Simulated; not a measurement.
# Lattice dynamics of BN (P6_3/mmc)

Aim: the vibrations of BN (P6_3/mmc), their spectra, and whether the structure is stable.

Method: DFT LDA, scalar-relativistic, plane waves, PAW; PAW set soft_1.

The experiments to compare with:

“Anisotropic thermo-mechanical response of layered hexagonal boron nitride and black phosphorus: application as a simultaneous pressure and temperature sensor” (2023, arxiv:2307.07533) reports for BN, hexagonal layered, AA' stacking, by synchrotron powder XRD, Le Bail (commercial high-purity powder, 300 K): lattice constant a (a at 300 K) 2.5069 ± 0.0002 Å [300 K value from polynomial fit to temperature-dependent data]; lattice constant c (c at 300 K) 6.6706 ± 0.0007 Å [300 K value from linear fit to temperature-dependent data].

“Low frequency Raman spectroscopy of few-atomic-layer thick hBN crystals” (2017, arxiv:1705.01298) reports for BN, hexagonal (hBN), by micro-Raman, 514.5 nm (HPHT-grown single crystal, 300 K): Raman mode (E2g low-frequency interlayer shear mode) 52.5 cm⁻¹; Raman mode (E2g high-frequency in-plane mode) 1366 cm⁻¹.

Most raw output is cut from this account.

The database entry behind the starting cell differs from later determinations by our own check (about 0.3 % short, minor phase), so it need not match the best structure at ambient conditions.

### 1. The starting structure

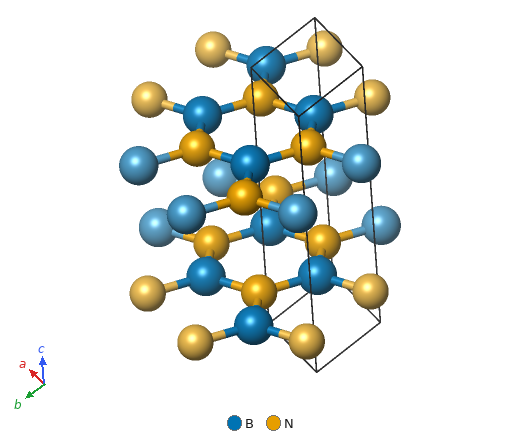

The starting structure, seen from a free direction (boron blue, nitrogen orange). 2×2×1 cells are drawn. Some periodic images of atoms are drawn too.

### 2. Bringing the structure to rest

Harmonic phonons are second derivatives at a point where the forces vanish, and they are wanted at zero stress, so atoms and cell are relaxed first.

Input file input.yaml:

```yaml
crystal:
  lattice:
    - [2.49824, 0.0, 0.0]
    - [-1.24912, 2.1635393048, 0.0]
    - [0.0, 0.0, 6.6357]
  atoms:
    - { symbol: B, position: [0.3333333333, 0.6666666667, 0.25] }
    - { symbol: B, position: [0.6666666667, 0.3333333333, 0.75] }
    - { symbol: "N", position: [0.3333333333, 0.6666666667, 0.75] }
    - { symbol: "N", position: [0.6666666667, 0.3333333333, 0.25] }
kpoints:
  mp_grid: { grid: [12, 12, 4] }
hamiltonian:
  xc: lda
  pseudopotentials: { kind: paw, paw: { folder: soft_1 }, xc_functional: pbe }
scf:
  occupations: { method: gaussian, width: 0.02 }
output:
  forces: true
  stress: true
  eigenvalues: true
relax:
  adjacent_minimum: "off"
  f_tol: 0.005
  max_steps: 80
  cell: { stress_tol: 0.05 }
```

On the command line:

```sh
$ dft run input.yaml --threads 4 --pin off --max-ram 10240MiB --backend cpu --events-out ev --progress --plain --runs-dir out
```

Wall time 3 s (4 threads of Arm Neoverse V2, shared host); peak memory 0.3 GiB; 8.9 s of CPU time.

Relaxation path:

```
step  energy less that of the first step (eV)  largest force component (eV/Å)  pressure (GPa)  volume (Å³)
   1                                   0.0000                          0.0000           -3.12        35.87
   2                                  -0.0061                          0.0000           -1.09        35.28
   3                                  -0.0075                          0.0000            0.01        35.01
  4*                                  -0.0053                          0.0000           -0.11        35.01
   5                                  -0.0058                          0.0000            0.02        34.87
  6*                                  -0.0054                          0.0000            0.01        34.87
```

Relaxation steps marked * repeat the geometry before them on a plane-wave basis chosen anew for their cell, so energy and pressure can jump there.

The run keeps the 24 symmetry operations that it works with, so distortions that break them were not tested.

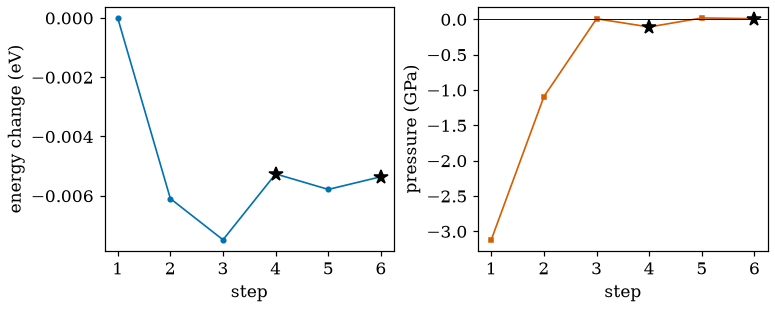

Energy and pressure along the relaxation. Stars mark steps on a basis chosen anew.

```
conventional cell, symmetrised  before  after  change
                         a (Å)   2.498  2.488  -0.4 %
                         b (Å)   2.498  2.488  -0.4 %
                         c (Å)   6.636  6.502  -2.0 %
              volume (Å³/atom)    8.97   8.72  -2.8 %
```

Final coordinates:

```cif
data_structure
_symmetry_space_group_name_H-M 'P 1'
_symmetry_Int_Tables_number 1
_cell_length_a 2.4882
_cell_length_b 2.4882
_cell_length_c 6.5025
_cell_angle_alpha 90.000
_cell_angle_beta 90.000
_cell_angle_gamma 120.000
_cell_volume 34.87
loop_
_atom_site_label
_atom_site_type_symbol
_atom_site_fract_x
_atom_site_fract_y
_atom_site_fract_z
_atom_site_occupancy
B1 B 0.33333 0.66667 0.25000 1
B2 B 0.66667 0.33333 0.75000 1
N3 N 0.33333 0.66667 0.75000 1
N4 N 0.66667 0.33333 0.25000 1
```

This step gave:

* pressure: 0.008502 GPa
* gap on the k-mesh: 4.069 eV
* volume per atom: 8.716 Å³
* direct gap on mesh: 4.487 eV

In this step the volume went from 8.97 to 8.72 Å³/atom.

### 3. Tight relaxation

Phonons need a cell at rest on their own settings, so the relaxation is repeated with tight tolerances on forces and stress, using the mesh and the filling of the phonon run that follows.

input.yaml, the sections that differ from step 2:

```yaml
crystal:
  lattice:
    - [2.4882483208, 0.0, 0.0]
    - [-1.2441241604, 2.1548862567, 0.0]
    - [0.0, 0.0, 6.5024600029]
  atoms:
    - { symbol: B, position: [0.3333333333, 0.6666666667, 0.25] }
    - { symbol: B, position: [0.6666666667, 0.3333333333, 0.75] }
    - { symbol: "N", position: [0.3333333333, 0.6666666667, 0.75] }
    - { symbol: "N", position: [0.6666666667, 0.3333333333, 0.25] }
scf:
  occupations: { method: fixed }
relax:
  adjacent_minimum: "off"
  f_tol: 0.001
  max_steps: 60
  cell: { stress_tol: 0.01 }
# kpoints, hamiltonian, output: as in step 2
```

Run time: 2.2 s. Hardware: 4 threads; peak memory 0.3 GiB.

Relaxation path:

```
step  energy less that of the first step (eV)  largest force component (eV/Å)  pressure (GPa)  volume (Å³)
   1                                   0.0000                          0.0000            0.01        34.87
   2                                  -0.0001                          0.0000            0.01        34.83
   3                                  -0.0001                          0.0000            0.00        34.83
  4*                                   0.0000                          0.0000           -0.01        34.83
   5                                   0.0000                          0.0000            0.00        34.81
  6*                                   0.0000                          0.0000            0.00        34.81
```

Relaxation steps marked * repeat the geometry before them on a plane-wave basis chosen anew for their cell, so energy and pressure can jump there.

Forces are held to the 24 operations that the run works with; a distortion that breaks them can't arise in this run.

```
conventional cell, symmetrised  before  after  change
                         a (Å)   2.488  2.488  +0.0 %
                         b (Å)   2.488  2.488  +0.0 %
                         c (Å)   6.502  6.492  -0.2 %
              volume (Å³/atom)    8.72   8.70  -0.2 %
```

Final coordinates:

```cif
data_structure
_symmetry_space_group_name_H-M 'P 1'
_symmetry_Int_Tables_number 1
_cell_length_a 2.4883
_cell_length_b 2.4883
_cell_length_c 6.4922
_cell_angle_alpha 90.000
_cell_angle_beta 90.000
_cell_angle_gamma 120.000
_cell_volume 34.81
loop_
_atom_site_label
_atom_site_type_symbol
_atom_site_fract_x
_atom_site_fract_y
_atom_site_fract_z
_atom_site_occupancy
B1 B 0.33333 0.66667 0.25000 1
B2 B 0.66667 0.33333 0.75000 1
N3 N 0.33333 0.66667 0.75000 1
N4 N 0.66667 0.33333 0.25000 1
```

This step gave:

```
pressure           : -0.002080 GPa
gap on the k-mesh  : 4.065 eV
volume per atom    : 8.703 Å³
direct gap on mesh : 4.481 eV
```

The forces vanish by symmetry and the pressure is -0.002 GPa, within the tolerances set. The cell now holds 8.70 Å³/atom.

### 4. Linear response at the zone centre

The zone centre comes first: it holds the modes that light can see, as far as symmetry allows. The response to a homogeneous field gives the Born charges and the dielectric tensor, and its change with displacement the Raman tensors.

input.yaml, the sections that differ from step 3:

```yaml
crystal:
  lattice:
    - [2.4883378727, 0.0, 0.0]
    - [-1.2441689363, 2.1549638109, 0.0]
    - [0.0, 0.0, 6.4922271632]
  atoms:
    - { symbol: B, position: [0.3333333333, 0.6666666667, 0.25] }
    - { symbol: B, position: [0.6666666667, 0.3333333333, 0.75] }
    - { symbol: "N", position: [0.3333333333, 0.6666666667, 0.75] }
    - { symbol: "N", position: [0.6666666667, 0.3333333333, 0.25] }
output:
  eigenvalues: true
phonons:
  method: dfpt
  dielectric: true
  rigid_motions: translations
  raman: true
# kpoints, hamiltonian, scf: as in step 3
# relax: removed
```

Run time: 94 s. Hardware: 4 threads; peak memory 1.3 GiB.

This step gave:

| Item | Value |
| --- | --- |
| sum-rule residual before enforcement | 2.78e-5 eV/Å² |
| miss of the charge sum rule | 5.64e-6 e |
| point group | 6/mmm |
| highest optical mode at the zone centre (no LO-TO term) | 1386 cm⁻¹ |
| lowest optical zone-centre mode | 49.97 cm⁻¹ |
| mean high-frequency dielectric constant | 4.212 |
| largest Born charge (third of the trace) | 2.073 e |
| mean static dielectric constant | 5.567 |
| top of the zone-centre spectrum with the field | 1617 cm⁻¹ |

Without the LO-TO term. Patterns of degenerate modes are one choice out of their space. Modes at Γ, with each element's share of the kinetic energy:

```
mode  frequency (cm⁻¹)  symmetry  B %  N %
   1               0.0  acoustic   44   56
   2               0.0  acoustic   44   56
   3               0.0  acoustic   44   56
   4              50.0       E2g   44   56
   5              50.0       E2g   44   56
   6             112.9       B1g   44   56
   7             752.2       A2u   56   44
   8             811.3       B1g   56   44
   9            1385.7       E2g   56   44
  10            1385.7       E2g   56   44
  11            1385.8       E1u   56   44
  12            1385.8       E1u   56   44
```

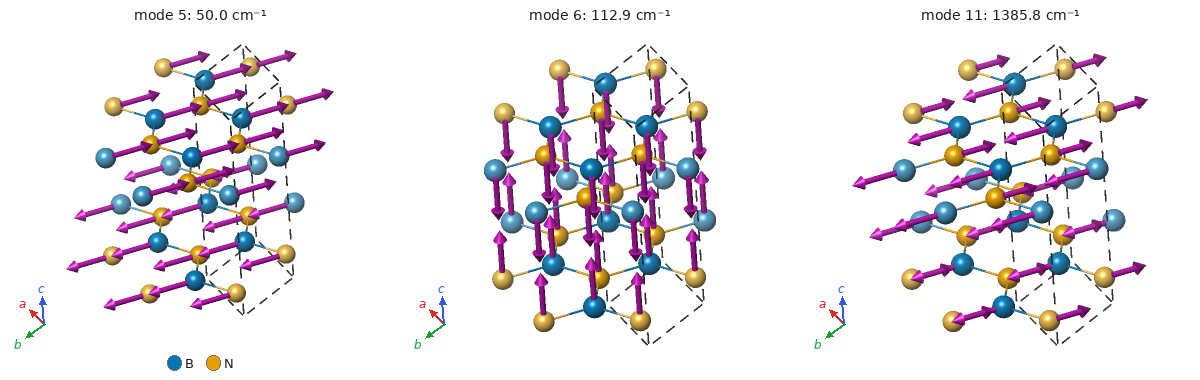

Displacement patterns of modes 5, 6 and 11 at Γ; arrows are exaggerated. 2×2×1 cells are drawn. Some periodic images of atoms are drawn too.

Optical modes at the zone centre, without and with the macroscopic field of the longitudinal modes; each column is sorted by frequency, so a row need not hold one and the same mode. Modes with and without the field, by row:

```
rank among optical modes  no field (cm⁻¹)  q along (1, 0, 0) (cm⁻¹)  q along (0, 0, 1) (cm⁻¹)
                       1               50                        50                        50
                       2               50                        50                        50
                       3            112.9                     112.9                     112.9
                       4            752.2                     752.2                     811.3
                       5            811.3                     811.3                     819.1
                       6             1386                      1386                      1386
                       7             1386                      1386                      1386
                       8             1386                      1386                      1386
                       9             1386                      1617                      1386
```

Born charge (rows field, columns displacement) (e), principal values of the symmetric part by kind of site:

```
atom  atoms with these values    low  middle   high   mean
  B1                        2   0.80    2.71   2.71   2.07
  N3                        2  -2.71   -2.71  -0.80  -2.07
```

In full for B1:

```
2.71 0.00 0.00
0.00 2.71 0.00
0.00 0.00 0.80
```

High-frequency dielectric tensor:

```
4.89 0.00 0.00
0.00 4.89 0.00
0.00 0.00 2.85
```

Static dielectric tensor (ions relaxed, fixed cell):

```
6.66 0.00 0.00
0.00 6.66 0.00
0.00 0.00 3.38
```

Transverse modes. Lines of the infrared spectrum (strongest = 100):

```
position (cm⁻¹)  lines merged  relative intensity
             50             1                 0.0
            113             1                 0.0
            752             1                 4.4
            811             1                 0.0
           1386             2                 100
```

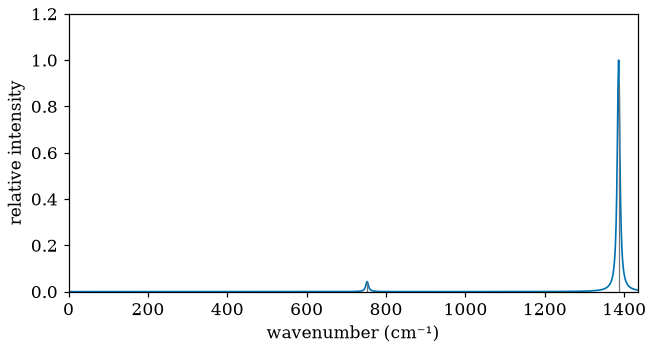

The infrared spectrum, broadened with Lorentzians of width 8 cm⁻¹; bars mark the lines.

Activity x (w_L - w)^4 (n + 1)/w, 532 nm, 300 K; modes without the macroscopic field alone. Raman lines, with heights relative to the strongest:

```
position (cm⁻¹)  lines merged  relative intensity
             50             1                 1.9
            113             1                 0.0
            752             1                 0.0
            811             1                 0.0
           1386             2                 100
```

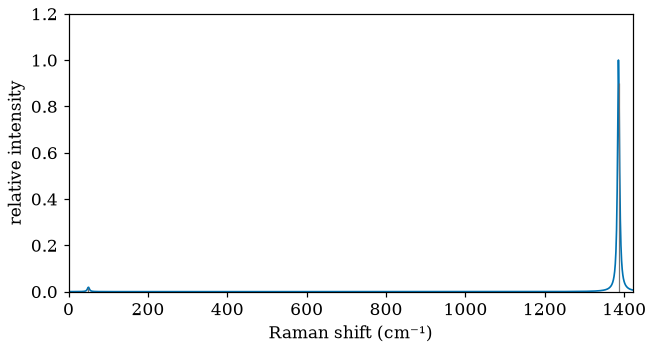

The Raman spectrum, broadened with Lorentzians of width 6 cm⁻¹; bars mark the lines.

Before it was imposed, the acoustic sum rule was missed by 2.8e-5 eV/Å² and the charge sum rule by 5.6e-6 e. Small misses are needed for a sound result but don't prove that mesh and cutoff are converged. The lowest optical mode is real, 50.0 cm⁻¹.

[end of part 1 of 2]

[Logs are printed without paths, hosts, clocks, repeated set-up lines and the standing remarks that a program may print on its own settings, such as how far it seeks lower states.]

[Hosts, paths, dates, database ids (printed as entryN), source tags and the programs' standing remarks are cut or masked in the printed files.]
